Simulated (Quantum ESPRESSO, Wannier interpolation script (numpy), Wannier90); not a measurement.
# AlFe3: Hall response at cheaper and tighter settings, part 3 of 3

Aim: repeat the whole chain for AlFe3 with tighter settings, and see what each step buys.

Quantum ESPRESSO and Wannier90; PBE, plane waves, spinors with spin–orbit coupling; Wannier interpolation.

So far. Step 10 (SCF on spinors, Quantum ESPRESSO): The run ends ferromagnetic, in the typed pattern. Step 10 (SCF on spinors, Quantum ESPRESSO): Against the run before, the free energy moves by -31 meV an atom.

### 12. Interpolation on dense meshes

Level of this step: Wannier interpolation of PBE plane-wave DFT on spinors with spin-orbit coupling, PseudoDojo norm-conserving fully relativistic potentials; rigid bands, intrinsic parts; majority spin along the axis (Wannier interpolation script (numpy)).

The same sums are made on Wannier90's model.

Input file berry.in:

```
seed = w
model = wannier90
reduce_mesh = true
fermi_energy = 15.83379
temperature = 300
threads = 4
electrons = 27
moments = -0.000 -0.000 -0.098  0.000 0.000 2.455  -0.000 -0.000 2.092  0.000 -0.000 2.092
meshes = 20 20 20  40 40 40  65 65 65
outer_window = 6.01 59.02
frozen_window = 6.01 19.83
broadening = 0.05
plane = -0.5 -0.0 -0.5  1 0 0  0 0 1
plane_points = 61
node_window = 0.2
node_mesh = 10
```

On the command line:

```sh
$ python berry.py berry.in
```

Log:

```text
Wannier interpolation of Berry-phase quantities

 bands 126, functions 62, k-points 125 (5 5 5), neighbours 8
 states in the outer window: 114 to 124; frozen: 32 to 38
 subspace: Omega_I = 39.8242 A^2 [...]; least singular value of the projections 2.65e-01; [...]; share on the trial orbitals 0.9738
 total spread 50.3122 A^2
   n      centre (A)                     spread (A^2)
   1    0.2432    0.2516   -0.3627     1.0466
   2    0.2411   -0.2533    0.3661     1.0429
   3    0.1608    0.1606    0.4495     1.0432
   4    0.1637   -0.1627   -0.4505     1.0400
   5   -0.4950    0.0831   -0.0416     1.0416
   6   -0.4977   -0.0814    0.0390     1.0402
[...]
sums are averaged over 16 operations of the point group (8 with time reversal)
 Fermi level of the model for 27 electrons at 300 K: 15.8089 eV (-25 meV from the typed one)
 model ready after 21 s

 anomalous Hall conductivity at the Fermi level (S/cm)
   mesh            T = 0: yz          zx          xy    |  T: yz          zx          xy       seconds   points summed
   20   20   20          0.0         0.0      -489.5  |         0.0         0.0      -582.9      21.8      8000
   40   40   40          0.0         0.0      -759.6  |         0.0         0.0      -591.4      19.5      7375
   65   65   65          0.0         0.0      -536.9  |         0.0         0.0      -564.9      64.4     24500
 mesh 20 20 20: spin Hall z:xy x:yz y:zx    -140.9      40.1      95.0; orbital    1793.0    1808.6    1801.9; Nernst   0.000   0.000  -4.745
 mesh 40 40 40: spin Hall z:xy x:yz y:zx    -136.5      32.2      76.7; orbital    1792.2    1794.0    1788.3; Nernst   0.000   0.000  -3.967
 mesh 65 65 65: spin Hall z:xy x:yz y:zx    -138.7      36.5      92.5; orbital    1798.1    1799.5    1793.2; Nernst   0.000   0.000  -3.912
 largest part removed by the averaging on the shifted mesh 20 20 20 (noise of model and mesh): ahc 23, shc 31, ohc 19

 at the Fermi level, T = 300 K: states below 27.000, density of states 4.004 /eV a cell
 anomalous Nernst conductivity yz zx xy (A/(m K)):     0.000     0.000    -3.912
 plasma energies xx yy zz (eV):    4.476    4.476    4.462
 spin moment of the model (muB):    0.000    0.000    6.325
 orbital moment about the atoms (muB):   0.0000   0.0000   0.2341
 spin Hall conductivity ((hbar/e) S/cm); rows current, columns field
   x         0.0        0.0        0.0
             0.0        0.0       36.5
             0.0      -92.5        0.0
   y         0.0        0.0      -36.5
             0.0        0.0        0.0
            92.5        0.0        0.0
   z         0.0     -138.7        0.0
           138.7        0.0        0.0
             0.0        0.0        0.0
 orbital (atom-centred) Hall conductivity ((hbar/e) S/cm); rows current, columns field
   x         0.0        0.0        0.0
             0.0        0.0     1799.5
             0.0    -1793.2        0.0
   y         0.0        0.0    -1799.5
             0.0        0.0        0.0
          1793.2        0.0        0.0
   z         0.0     1798.1        0.0
         -1798.1        0.0        0.0
             0.0        0.0        0.0
[...]
curvature map on 61 x 61 points: largest |Omega| x y z (A^2)      318.8      344.3      775.9

 touching points of neighbouring bands within 0.2 eV: 40 found (41 s; the search isn't exhaustive)
    k (fractional)              lower band  E-EF (eV)  Chern number
   0.4073   0.0323   0.4401       26      -0.016 line or unresolved
   0.4339   0.1355  -0.0038       26      -0.084 line or unresolved
   0.0111  -0.3740  -0.3646       26       0.021 line or unresolved
  -0.3723  -0.0146  -0.3888       26       0.021 line or unresolved
   0.4230  -0.4526  -0.0257       27      -0.193 line or unresolved
  -0.2740   0.3248  -0.0076       26      -0.198 line or unresolved
   0.3355  -0.2606   0.0103       26      -0.199 line or unresolved
  -0.3215   0.2836   0.0041       27      -0.195 line or unresolved
   0.3077  -0.2954   0.0219       26      -0.200 line or unresolved
   0.1559  -0.4317  -0.0001       27      -0.151 line or unresolved
  -0.4162   0.4575   0.0403       27      -0.197 line or unresolved
   0.0082   0.4280   0.4176       28       0.015 line or unresolved
   0.4279   0.0084   0.4190       28       0.012 line or unresolved
   0.4318  -0.1546  -0.0006       27      -0.151 line or unresolved
  -0.1496   0.4347  -0.0022       27      -0.146 line or unresolved
   0.4259   0.4263   0.0180       28       0.033 line or unresolved
   0.3203   0.3311  -0.3968       27      -0.198 line or unresolved
  -0.4122   0.1086   0.4810       28      -0.144 line or unresolved
   0.4464   0.4458   0.2533       27      -0.064 line or unresolved
   0.1143  -0.3842  -0.4983       28      -0.156 line or unresolved
  -0.3812   0.4514   0.0922       29      -0.059 line or unresolved
   0.2987  -0.1924   0.4297       29       0.027 line or unresolved
  -0.3891   0.2940   0.3180       27      -0.185 line or unresolved
  -0.0031  -0.0027   0.3583       28       0.183       -1
   0.2898  -0.3895   0.3206       27      -0.185 line or unresolved
  -0.3609  -0.3618  -0.3590       28       0.181       -1
   0.3232   0.4526  -0.1894       29      -0.047 line or unresolved
  -0.1503  -0.1520   0.4148       27      -0.148 line or unresolved
   0.3618   0.3609   0.3594       28       0.180       +1
  -0.3280  -0.3250   0.4232       27      -0.134 line or unresolved
  -0.4614  -0.4429   0.0144       29       0.038 line or unresolved
   0.4462  -0.4481  -0.4944       28      -0.077 line or unresolved
  -0.1924  -0.1936   0.2533       27      -0.064 line or unresolved
  -0.0031  -0.3614  -0.0003       28       0.182       -1
  -0.0379   0.3462   0.0003       27       0.179       -1
  -0.4458  -0.4465  -0.2536       27      -0.065 line or unresolved
  -0.2623   0.2275   0.4905       29      -0.081 line or unresolved
  -0.4492   0.3727  -0.1125       29      -0.051 line or unresolved
  -0.3175  -0.3214   0.3918       27      -0.195 line or unresolved
   0.4766   0.4248  -0.0490       29       0.001 line or unresolved

 done after 193 s
```

It took 3.2 min on 4 threads of Arm Neoverse V2, shared host; peak memory 1.5 GiB; 8.8 min of CPU time.

Counting electrons on the dense mesh moves the Fermi energy by -25 meV from the typed one; the mesh and smearing of the self-consistent run and the miss of the model all enter. All sums of the script use the moved value.

The model follows the run's bands within 1.5 eV of the Fermi energy to 5.7 meV r.m.s. and 50 meV at worst, inside the 50 and 400 meV that were set as limits.

On the meshes from coarse to fine the Hall conductivity along the spin axis at 300 K reads -583, -591 and -565 S/cm. The last step changes it by about 5 %.

On the meshes from coarse to fine the spin Hall component z:xy at 300 K reads -141, -136 and -139 (hbar/e) S/cm. The last step changes it by about 2 %, so at the Fermi energy the sum has settled for this model.

### 13. Side by side

| run | Hall conductivity along the spin axis (S/cm) | spin Hall conductivity ((hbar/e) S/cm) | miss along the path near the Fermi energy, r.m.s. (eV) |
| --- | --- | --- | --- |
| 925.2 eV, SCF 5×5×5, Wannier 4×4×4 | -561 | -168 | 0.0077 |
| 1047.6 eV, SCF 6×6×6, Wannier 4×4×4 | -612 | -170 | 0.0101 |
| 1224.5 eV, SCF 8×8×8, Wannier 5×5×5 | -565 | -139 | 0.0057 |

The runs together. Anomalous Hall conductivity against shift of the Fermi energy, zero at the neutral filling:

| shift of the Fermi energy (eV) | 925.2 eV, SCF 5×5×5, Wannier 4×4×4 (S/cm) | 1047.6 eV, SCF 6×6×6, Wannier 4×4×4 (S/cm) | 1224.5 eV, SCF 8×8×8, Wannier 5×5×5 (S/cm) |
| --- | --- | --- | --- |
| -1.50 | -330 | -374 | -377 |
| -1.25 | 194 | -62.1 | 62.7 |
| -1.00 | -61.2 | -38.1 | -52.8 |
| -0.75 | -878 | -734 | -811 |
| -0.50 | -1357 | -1065 | -1313 |
| -0.25 | -395 | -393 | -399 |
| 0.00 | -561 | -612 | -565 |
| 0.25 | -41.1 | -95.9 | -97.9 |
| 0.50 | -152 | -192 | -194 |
| 0.75 | -126 | -190 | -109 |
| 1.00 | -196 | -84.7 | -107 |
| 1.25 | -548 | -251 | -267 |
| 1.50 | -248 | -426 | -439 |

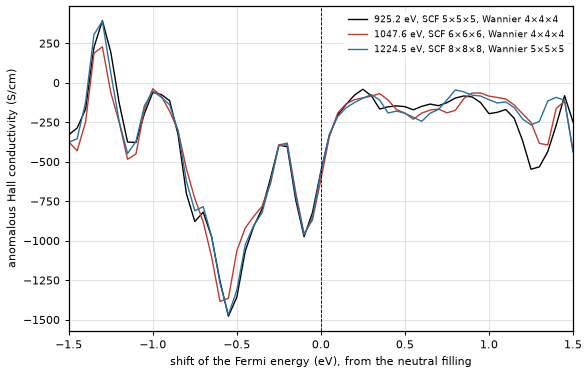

Anomalous Hall conductivity, plotted against shift of the Fermi energy.

### 14. Results

| Property | Result |
| --- | --- |
| Hall conductivity along the spin axis, 925.2 eV, SCF 5×5×5, Wannier 4×4×4 | -561 S/cm |
| Hall conductivity along the spin axis, 1047.6 eV, SCF 6×6×6, Wannier 4×4×4 | -612 S/cm |
| Hall conductivity along the spin axis, 1224.5 eV, SCF 8×8×8, Wannier 5×5×5 | -565 S/cm |

**Reading.** From the first to the last of the runs compared the Hall conductivity along the spin axis goes from -561 to -565 S/cm; the last two runs agree within 9 %. The spin Hall value goes -168 → -170 → -139. The net moment goes 6.25 → 6.42 → 6.29 μB, and the miss along the path 7.7 → 10 → 5.7 meV. Only the intrinsic part is computed; wherever there are carriers, scattering adds side-jump and skew parts of either sign. The typed magnetic state was kept; it was not shown to be the lowest, and a real sample may order otherwise. The cell comes from a database of computed structures and need not be a phase that has been made.

[Logs and program files are shortened in this print: banners, set-up blocks, solver, clock and traceback lines can be left out without a mark of their own.]

[Logs are printed without paths, hosts, clocks, repeated set-up lines and the standing remarks that a program may print on its own settings, such as how far it seeks lower states.]

[Hosts, paths, dates, database ids (printed as entryN), source tags and the programs' standing remarks are cut or masked in the printed files.]

[Where a cell is said to come from a database of computed structures, the database is the Materials Project.]

[Lattice constants of own cells that a recipe calls measured were typed without a cited source.]

[This study's Quantum ESPRESSO runs used version 7.5.]
